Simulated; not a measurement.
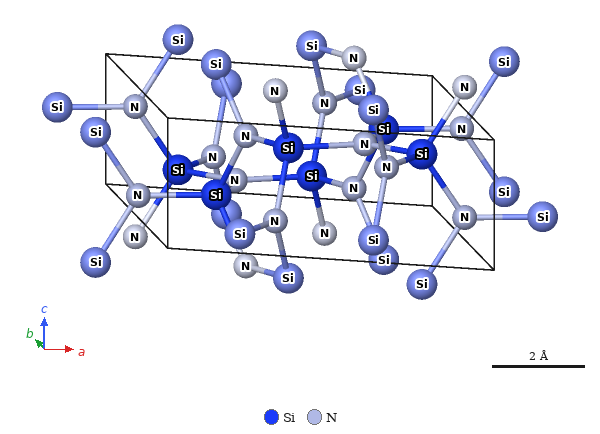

Figure 1. The input geometry (ball-and-stick view of the cell of the calculation, seen slightly off an axis; neighbours outside the cell are drawn fainter).

Field-gradient calculation, with input and output: Si$_{3}$N$_{4}$

System: Si$_{3}$N$_{4}$ (P6₃/m, 14 atoms in the cell).
Method: DFT, PBE, plane waves, PAW, no spin polarisation.

The structure derives from an entry of the Crystallography Open Database. Figures and captions count atoms from 1; the log counts them from 0 in places.

## Input
```yaml
crystal:
  lattice:
    - [7.617, 0.0, 0.0]
    - [-3.8085, 6.5965155006, 0.0]
    - [0.0, 0.0, 2.9134]
  atoms:
    - { symbol: Si, position: [0.1784, 0.7749, 0.25] }
    - { symbol: Si, position: [0.4035, 0.1784, 0.75] }
    - { symbol: Si, position: [0.2251, 0.4035, 0.25] }
    - { symbol: Si, position: [0.8216, 0.2251, 0.75] }
    - { symbol: Si, position: [0.5965, 0.8216, 0.25] }
    - { symbol: Si, position: [0.7749, 0.5965, 0.75] }
    - { symbol: "N", position: [0.3333333333, 0.6666666667, 0.25] }
    - { symbol: "N", position: [0.6666666667, 0.3333333333, 0.75] }
    - { symbol: "N", position: [0.3359, 0.0328, 0.25] }
    - { symbol: "N", position: [0.3031, 0.3359, 0.75] }
    - { symbol: "N", position: [0.9672, 0.3031, 0.25] }
    - { symbol: "N", position: [0.6641, 0.9672, 0.75] }
    - { symbol: "N", position: [0.6969, 0.6641, 0.25] }
    - { symbol: "N", position: [0.0328, 0.6969, 0.75] }
kpoints:
  mp_grid: { grid: [4, 4, 9] }
scf:
  occupations: { method: fermi_dirac, width: 0.02 }
  eigensolver: { kind: davidson }
hamiltonian:
  xc: pbe
  pseudopotentials: { kind: paw, frozen_core: stored }
output:
  forces: true
  stress: true
  populations: true
  efg: { quadrupole_moments_barn: { "N": 0.02044 } }
  write_density: true
  write_potential: true
  elf: true
  volumetric_format: npy
basis:
  precision: f64
```

Run as:
```bash
dft run input.yaml --threads 1 --pin off --max-ram 3072MiB --backend cpu --events-out ev --progress --plain --runs-dir out
```

## Output
```
Engine: dft, x86_64-unknown-linux-gnu
Pseudopotentials: kind: paw
Pseudopotential: Si, paw, valence charge 4, recommended cutoff 420 eV (normal), Si.paw
Pseudopotential: N, paw, valence charge 5, recommended cutoff 420 eV (normal), N.paw
Functional definition: PBE
  parameter kappa = 0.804
  parameter beta = 0.06672455060314922
  exchange = pbe_x(kappa = kappa, mu = beta*pi^2/3)
  correlation = pbe_c(beta = beta)
Crystal: 14 atoms, lattice volume = 146.386 Å³
Basis set: ecut = 420 eV, 2859 PW (Γ), exchange–correlation on 108×108×40 points (8 copies of the dense FFT grid, shifted against one another)
Bands: 46, of which v1, the nominal top of the filled ones, is band 32 counted from 1 (31 counted from 0)
Symmetry: 12 space group operations
Space group: P63/m (ITA 176), of the structure as read, at distance tolerance 5.3e-5 Å
k-points: 20 of 144
Non-local potential: Si, projectors of the file, l = 0: 2, l = 1: 2, l = 2: 2
Non-local potential: N, projectors of the file, l = 0: 2, l = 1: 2, l = 2: 1
PAW form: soft (Blöchl's): semilocal exchange-correlation on the pseudo side does not see the compensation charge
PAW one-centre angular grid: Si, 110 points (default); XC on 64 Gauss nodes
PAW one-centre angular grid: N, 110 points (default); XC on 64 Gauss nodes
Initial density: superposition of atomic densities (neutral atoms: chi_scale 0, normalization atom), corrected by the library's trained network
Initial wavefunctions: pseudopotential atomic-orbital guess
Functional: x = pbe(κ = 0.804, μ = 0.2195149727645171), c = pbe(β = 0.06672455060314922)
SCF iter   1: F=—  HF=-6901.602955 eV  |F-HF|=—  |Δ(HF+E_count)|=         —  Δρ=1.59e-3  dr2=1.91e-3  ethr=1.77e-3  ⟨swp⟩=11.9  Hψ=5055  notcnv=0
preconditioner: auto → Resta (q_TF=auto, 2.377 Å⁻¹)  ε∞=4.0  [insulator: Δε(μ)=4.133 eV  Ē_g=14.266 eV  σ=0.020 eV  W_gap=1.00  n_scr=32 (ndim 8)  ℏωp=24.6 eV  f_vac=0.034  D(μ)=0.00/eV (n_scr^D=0)  ε∞_Penn≈4.0]
SCF iter   2: F=—  HF=-6901.606388 eV  |F-HF|=—  |Δ(HF+E_count)|=   3.43e-3  Δρ=8.62e-4  dr2=5.20e-4  ethr=2.98e-6  ⟨swp⟩=5.8  Hψ=3161  notcnv=0  defer=17
SCF iter   3: F=—  HF=-6901.607180 eV  |F-HF|=—  |Δ(HF+E_count)|=   7.92e-4  Δρ=2.45e-4  dr2=5.60e-5  ethr=8.13e-7  ⟨swp⟩=3.7  Hψ=2241  notcnv=0  defer=8
iter 4 solved again at ethr=5.68e-9 eV; its pass at ethr=8.75e-8 eV (dr2=3.64e-6 eV) is discarded
SCF iter   4: F=—  HF=-6901.607000 eV  |F-HF|=—  |Δ(HF+E_count)|=   1.80e-4  Δρ=6.67e-5  dr2=3.33e-6  ethr=5.68e-9  ⟨swp⟩=3.4  Hψ=3607  notcnv=0  defer=1
SCF iter   5: F=—  HF=-6901.607003 eV  |F-HF|=—  |Δ(HF+E_count)|=   3.12e-6  Δρ=1.60e-5  dr2=3.05e-7  ethr=5.20e-9  ⟨swp⟩=3.0  Hψ=1829  notcnv=0
SCF iter   6: F=-6901.607004 eV  HF=-6901.607004 eV  |F-HF|=1.42e-8  |Δ(HF+E_count)|=   3.93e-7  Δρ=7.79e-6  dr2=8.77e-8  ethr=4.77e-10  ⟨swp⟩=3.5  Hψ=2112  notcnv=0
SCF 1 converged in 6 iterations: F = -6901.607004 eV  dr2 = 8.77e-8
  Residual-converged pass: ⟨swp⟩=6.8  Hψ=4072  notcnv=0  max |occ|·‖R‖ = 9.7e-9 eV (tolerance 1.0e-8 eV)  dr2=9.28e-8  dr2_onsite=5.10e-9  max |Δocc| = 0.0e0
  greatest PAW one-centre occupation: 0.790 electrons in one spin orbital (limit 2), on the N atom at site 13 (counted from 0), in its partial waves of l = 0
```

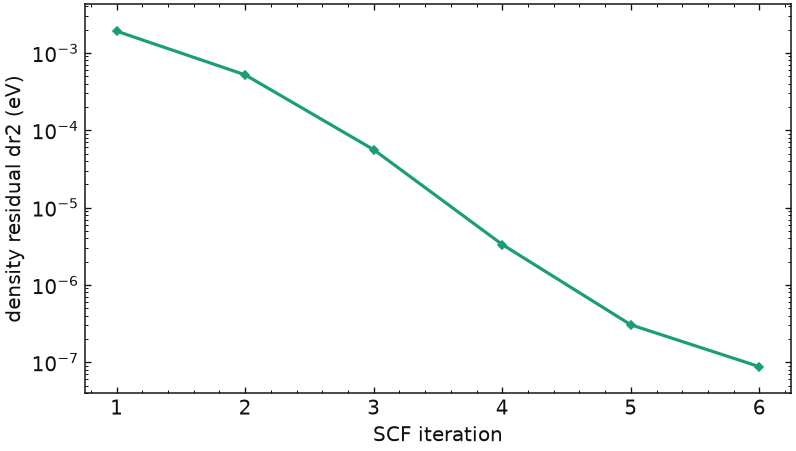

Figure 2. Convergence of the self-consistent field: density residual dr2 against the SCF iteration. The residual falls at every step.

```
SCF converged after 6 iterations
Free energy (F): -6901.607004 eV
Harris-Foulkes:  -6901.607004 eV  (|F-HF|=1.42e-8)
Internal energy: -6901.607004 eV  (E = F + TS)
E sigma→0 (E₀):  -6901.607004 eV
Fermi energy:    10.439062 eV
--- Per-component energies (eV) ---
  E_band       = 61.962430
  E_kinetic    = 1352.789670
  E_local      = -2172.711666  (includes V_loc(G=0)·N_el)
  E_nonlocal   = 509.988482
  E_hartree    = 729.338249
  E_xc         = -827.351225
  E_vxc        = -912.558078  (∫ρ·V_xc dr)
  E_paw        = -4100.592751  (= ΣΔE_a)
  E_vpaw       = -174.219434  (= ΣTr[D̂ρ^β])
  E_aug_tail   = 0.000830  (compensation charges beyond the density's cutoff)
  E_ewald      = -2393.068592
  E_smearing   = -0.000000  (= −TS)
  E_closure    = -0.000000  (closes the sum)
  Σ components = -6901.607004   (vs F -6901.607004, Δ=0.00e0)
--- Forces (eV/Å), atoms counted from 1 ---
  atom   1  Si     0.63550676    -0.98284994     0.00000000
  atom   2  Si     1.16892640     0.05894003     0.00000000
  atom   3  Si     0.53341964     1.04178997     0.00000000
  atom   4  Si    -0.63550676     0.98284994     0.00000000
  atom   5  Si    -1.16892640    -0.05894003     0.00000000
  atom   6  Si    -0.53341964    -1.04178997     0.00000000
  atom   7  N      0.00000000     0.00000000     0.00000000
  atom   8  N     -0.00000000    -0.00000000     0.00000000
  atom   9  N     -0.64282973     0.33201279     0.00000000
  atom  10  N     -0.60894637    -0.39070048     0.00000000
  atom  11  N      0.03388335    -0.72271327     0.00000000
  atom  12  N      0.64282973    -0.33201279     0.00000000
  atom  13  N      0.60894637     0.39070048     0.00000000
  atom  14  N     -0.03388335     0.72271327     0.00000000
  max |Σ_I F_I| component: 3.33e-16 eV/Å
--- Stress (GPa, compression-positive) ---
        4.765414      -0.000001       0.000000
        0.000001       4.765414       0.000000
        0.000000       0.000000       3.727512
  P = ⅓ Tr σ = 4.4194 GPa (44.194 kbar)
--- PAW observables at the nuclei: V_zz in 10²¹ V/m², potentials from the cell's mean, atoms counted from 1 ---
  atom   1  Si V_zz =    -0.601951   η = 0.3021   by run symmetry: allowed
            electrostatic potential = -1359.824790 V   contact ρ = none
  atom   2  Si V_zz =    -0.601951   η = 0.3021   by run symmetry: allowed
            electrostatic potential = -1359.824790 V   contact ρ = none
  atom   3  Si V_zz =    -0.601951   η = 0.3021   by run symmetry: allowed
            electrostatic potential = -1359.824790 V   contact ρ = none
  atom   4  Si V_zz =    -0.601951   η = 0.3021   by run symmetry: allowed
            electrostatic potential = -1359.824790 V   contact ρ = none
  atom   5  Si V_zz =    -0.601951   η = 0.3021   by run symmetry: allowed
            electrostatic potential = -1359.824790 V   contact ρ = none
  atom   6  Si V_zz =    -0.601951   η = 0.3021   by run symmetry: allowed
            electrostatic potential = -1359.824790 V   contact ρ = none
  atom   7  N  V_zz =    -5.371017   η = 0.0000   by run symmetry: allowed   C_q = -2.6546 MHz
            electrostatic potential = -516.570693 V   contact ρ = none
  atom   8  N  V_zz =    -5.371017   η = 0.0000   by run symmetry: allowed   C_q = -2.6546 MHz
            electrostatic potential = -516.570693 V   contact ρ = none
  atom   9  N  V_zz =    -5.074769   η = 0.0949   by run symmetry: allowed   C_q = -2.5081 MHz
            electrostatic potential = -515.924946 V   contact ρ = none
  atom  10  N  V_zz =    -5.074769   η = 0.0949   by run symmetry: allowed   C_q = -2.5081 MHz
            electrostatic potential = -515.924946 V   contact ρ = none
  atom  11  N  V_zz =    -5.074769   η = 0.0949   by run symmetry: allowed   C_q = -2.5081 MHz
            electrostatic potential = -515.924946 V   contact ρ = none
  atom  12  N  V_zz =    -5.074769   η = 0.0949   by run symmetry: allowed   C_q = -2.5081 MHz
            electrostatic potential = -515.924946 V   contact ρ = none
  atom  13  N  V_zz =    -5.074769   η = 0.0949   by run symmetry: allowed   C_q = -2.5081 MHz
            electrostatic potential = -515.924946 V   contact ρ = none
  atom  14  N  V_zz =    -5.074769   η = 0.0949   by run symmetry: allowed   C_q = -2.5081 MHz
            electrostatic potential = -515.924946 V   contact ρ = none
--- Band table (eV; the first three rows and the last of 20) ---
  k-point 0: bands = ["-9.9520", "-8.5722", "-8.5722", "-7.8189", "-7.8189", "-7.6294", "-6.2333", "-6.2309", "0.1209", "0.1209", "0.2256", "0.9816", "0.9816", "2.5818", "2.5818", "3.2464", "3.6456", "4.2139", "4.2139", "4.3230", "4.3230", "4.7097", "4.8596", "4.8596", "5.4000", "6.6709", "6.6709", "6.9852", "6.9852", "7.7634", "8.0680", "8.3525", "12.4965", "12.7626", "13.0788", "13.0788", "13.3410", "13.3410", "14.1337", "15.8997", "16.1971", "16.1971", "16.7535", "17.9228", "17.9228", "17.9305"]
  k-point 1: bands = ["-9.8032", "-8.4402", "-8.4402", "-7.7056", "-7.7056", "-7.5196", "-6.2173", "-6.1740", "0.1477", "0.1477", "0.3188", "1.0017", "1.0017", "2.6107", "2.6107", "3.0211", "3.2616", "3.7787", "3.7787", "3.8435", "3.8435", "4.5659", "4.8047", "4.8047", "4.8939", "6.6367", "6.6367", "6.9963", "6.9963", "7.3808", "7.7034", "8.3288", "13.2372", "13.4093", "13.8044", "13.8044", "13.8572", "13.8572", "14.3922", "15.9589", "15.9589", "15.9597", "17.1456", "17.4599", "17.4599", "17.4751"]
  k-point 2: bands = ["-9.3697", "-8.0658", "-8.0658", "-7.3976", "-7.3976", "-7.2168", "-6.2247", "-6.0358", "0.0435", "0.0435", "0.5731", "0.8376", "0.8376", "1.8136", "2.4556", "2.4556", "2.9196", "2.9461", "2.9461", "3.3821", "3.3821", "3.8566", "4.4436", "4.7929", "4.7929", "6.4775", "6.5350", "6.5350", "6.9254", "6.9254", "7.0574", "8.2457", "14.1499", "14.1499", "14.1732", "15.0152", "15.1091", "15.1091", "15.2119", "15.7177", "15.7177", "16.0318", "16.1725", "16.1725", "16.6763", "17.0529"]
  k-point 19: bands = ["-7.6381", "-7.3897", "-7.2257", "-6.9262", "-6.8211", "-6.7038", "-6.0984", "-6.0214", "-0.9181", "-0.8004", "-0.4992", "-0.1696", "0.0944", "0.4185", "1.2685", "1.9011", "2.1485", "2.3937", "3.1546", "3.3208", "3.7322", "3.8308", "3.9618", "4.3175", "5.5177", "5.6250", "6.2466", "6.3070", "6.6605", "6.7767", "7.0856", "7.3025", "13.0986", "13.2892", "13.8020", "14.0068", "14.4258", "14.5913", "14.6452", "14.9155", "15.1395", "15.3400", "15.8158", "15.9162", "17.1151", "17.3034"]
--- Löwdin populations: 14 sites ---
  site symbol       q [e]
     0     Si      2.5566
     1     Si      2.5566
     2     Si      2.5566
     3     Si      2.5566
     4     Si      2.5566
     5     Si      2.5566
     6      N      5.9747
     7      N      5.9747
     8      N      5.9672
     9      N      5.9672
    10      N      5.9672
    11      N      5.9672
    12      N      5.9672
    13      N      5.9672
  spilling = 0.014184 (of n_electrons = 64.000000)
```

## File populations.tsv
```
# site	symbol	l	j	q
# orbitals = lowdin
# n_electrons = 64.000000
# spilling = 0.014184
0	Si	0_3S	-	0.800737
0	Si	1_3P	-	1.755885
1	Si	0_3S	-	0.800737
1	Si	1_3P	-	1.755885
2	Si	0_3S	-	0.800737
2	Si	1_3P	-	1.755885
3	Si	0_3S	-	0.800737
3	Si	1_3P	-	1.755885
4	Si	0_3S	-	0.800737
4	Si	1_3P	-	1.755885
5	Si	0_3S	-	0.800737
5	Si	1_3P	-	1.755885
6	N	0_2S	-	1.383738
6	N	1_2P	-	4.590924
7	N	0_2S	-	1.383738
7	N	1_2P	-	4.590924
8	N	0_2S	-	1.368923
8	N	1_2P	-	4.598269
9	N	0_2S	-	1.368923
9	N	1_2P	-	4.598269
10	N	0_2S	-	1.368923
10	N	1_2P	-	4.598269
11	N	0_2S	-	1.368923
11	N	1_2P	-	4.598269
12	N	0_2S	-	1.368923
12	N	1_2P	-	4.598269
13	N	0_2S	-	1.368923
13	N	1_2P	-	4.598269
```

## File rho_z.tsv
```
# z_ang	rho[e/angstrom^3]
# format = dft-planar-average/11
# lattice	7.617000000	0.000000000	0.000000000
# lattice	-3.808500000	6.596515501	0.000000000
# lattice	0.000000000	0.000000000	2.913400000
# sites	14
# site	14	-1.592333850	5.111639861	0.728350000
# site	14	2.394023100	1.176818365	2.185050000
# site	14	0.177856950	2.661694004	0.728350000
# site	14	5.400833850	1.484875639	2.185050000
# site	14	1.414476900	5.419697135	0.728350000
# site	14	3.630643050	3.934821496	2.185050000
# site	7	-0.000000000	4.397677000	0.728350000
# site	7	3.808500000	2.198838500	2.185050000
# site	7	2.433631500	0.216365708	0.728350000
# site	7	1.029437550	2.215769557	2.185050000
# site	7	6.212806050	1.999403848	0.728350000
# site	7	1.374868500	6.380149792	2.185050000
# site	7	2.779062450	4.380745944	0.728350000
# site	7	-2.404306050	4.597111652	2.185050000
0.000000	3.458779e-1
0.145670	3.623067e-1
0.291340	4.086843e-1
0.437010	4.674131e-1
0.582680	5.113797e-1
0.728350	5.265662e-1
0.874020	5.113797e-1
1.019690	4.674131e-1
1.165360	4.086843e-1
1.311030	3.623067e-1
1.456700	3.458779e-1
1.602370	3.623067e-1
1.748040	4.086843e-1
1.893710	4.674131e-1
2.039380	5.113797e-1
2.185050	5.265662e-1
2.330720	5.113797e-1
2.476390	4.674131e-1
2.622060	4.086843e-1
2.767730	3.623067e-1
```

## File v_z.tsv
```
# z_ang	v_es[eV]	v_tot[eV]
# format = dft-planar-average/11
# xc	pbe
# density_cutoff_ev	1680
# datasets	Si=:simpson_from_first_knot:soft	N=:simpson_from_first_knot:soft
# lattice	7.617000000	0.000000000	0.000000000
# lattice	-3.808500000	6.596515501	0.000000000
# lattice	0.000000000	0.000000000	2.913400000
# sites	14
# site	14	-1.592333850	5.111639861	0.728350000
# site	14	2.394023100	1.176818365	2.185050000
# site	14	0.177856950	2.661694004	0.728350000
# site	14	5.400833850	1.484875639	2.185050000
# site	14	1.414476900	5.419697135	0.728350000
# site	14	3.630643050	3.934821496	2.185050000
# site	7	-0.000000000	4.397677000	0.728350000
# site	7	3.808500000	2.198838500	2.185050000
# site	7	2.433631500	0.216365708	0.728350000
# site	7	1.029437550	2.215769557	2.185050000
# site	7	6.212806050	1.999403848	0.728350000
# site	7	1.374868500	6.380149792	2.185050000
# site	7	2.779062450	4.380745944	0.728350000
# site	7	-2.404306050	4.597111652	2.185050000
0.000000	5.993695e0	-4.390013e0
0.145670	5.060575e0	-5.387692e0
0.291340	2.970850e0	-7.690176e0
0.437010	7.033188e-1	-1.014220e1
0.582680	-1.014628e0	-1.199611e1
0.728350	-1.642182e0	-1.272332e1
0.874020	-1.014628e0	-1.199611e1
1.019690	7.033188e-1	-1.014220e1
1.165360	2.970850e0	-7.690176e0
1.311030	5.060575e0	-5.387692e0
1.456700	5.993695e0	-4.390013e0
1.602370	5.060575e0	-5.387692e0
1.748040	2.970850e0	-7.690176e0
1.893710	7.033188e-1	-1.014220e1
2.039380	-1.014628e0	-1.199611e1
2.185050	-1.642182e0	-1.272332e1
2.330720	-1.014628e0	-1.199611e1
2.476390	7.033188e-1	-1.014220e1
2.622060	2.970850e0	-7.690176e0
2.767730	5.060575e0	-5.387692e0
```

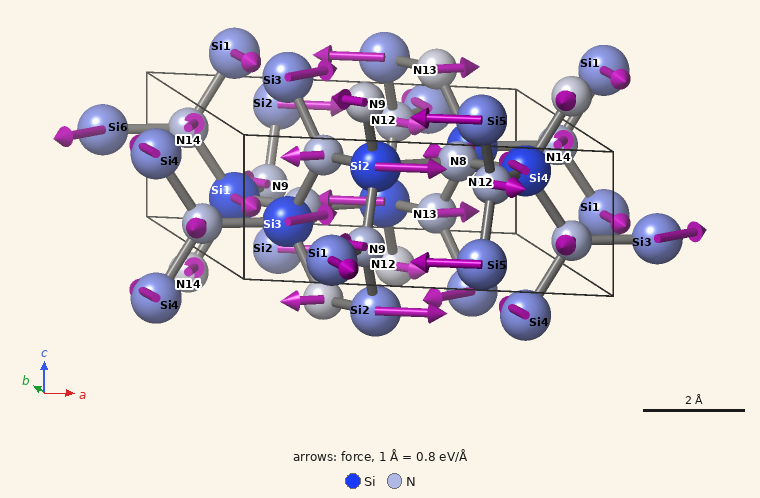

Figure 3. Forces on the atoms as pink arrows (ball-and-stick view of the cell of the calculation, seen slightly off an axis; neighbours outside the cell are drawn fainter; atoms are numbered from 1 in the order of the input). The largest act on all 6 Si atoms (1.17 eV/Å); N9, N10, N11, N12, N13, N14 (0.72 eV/Å). The geometry is not a stationary point of this energy.

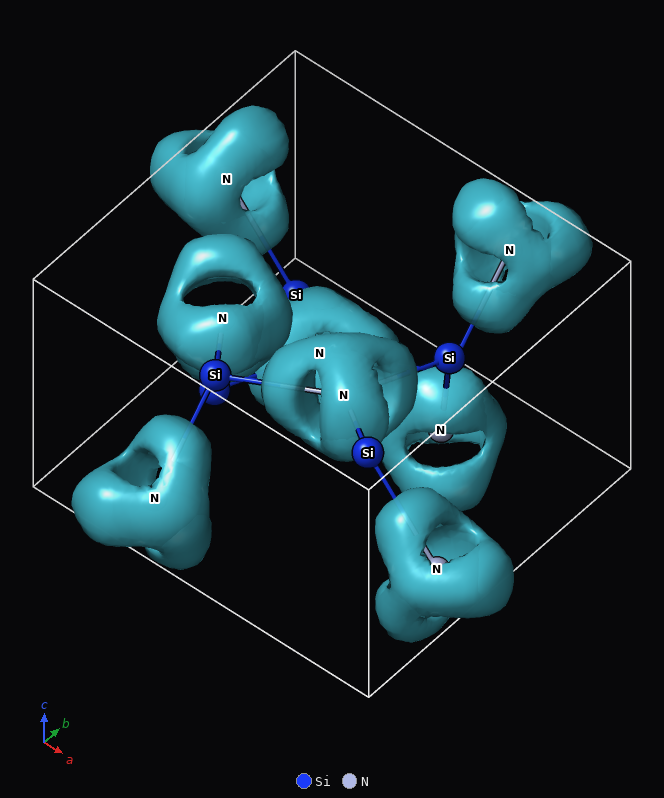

Figure 4. Isosurface of the electron localisation function at 0.8 (cyan), seen at an oblique angle. Core shells and regions of very low density are left out. Sticks mark near contacts. The outline is the cell set on symmetry axes. Values along the shortest contacts: In a PAW calculation such maps are meaningful between the atoms, not at the nuclei.

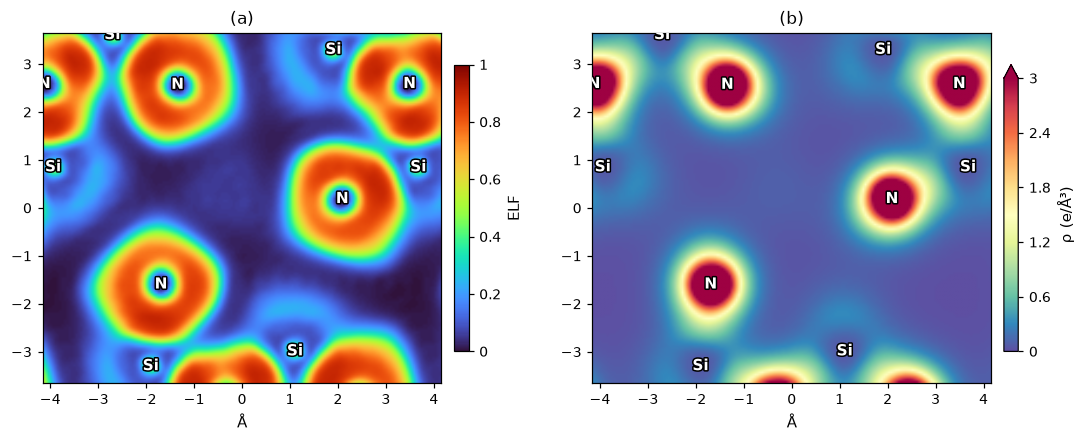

Figure 5. (a) electron localisation function; (b) valence pseudo-density on the (001) plane of the conventional cell. The section cuts through Si and N sites. Away from the nuclei the density in this plane falls to 0.006 e/Å³ at its lowest.

## Summary

- outcome: converged
- space group (tolerance 0.01 Å): P6₃/m (176)
- electrons treated: 64
- free energy: −6901.6070 eV
- Fermi energy: 10.439 eV
- gap on the k-point mesh: 4.14 eV
- pressure: 4.42 GPa
- field gradient V_zz (10²¹ V/m²): Si −0.60, Si −0.60, Si −0.60, Si −0.60, Si −0.60, Si −0.60, N −5.37, N −5.37 (the first 8 of 14 sites)
- largest force (length of the vector), held atoms and coordinates included: 1.170 eV/Å
- hardware: 1 thread of AMD EPYC (Zen 4), 64 GiB of memory available, shared host
- wall time: 8.1 s
- peak memory: 0.46 GiB

## Notes

Settings chosen away from the usual ones: scf.eigensolver.kind = "davidson", basis.precision = "f64".
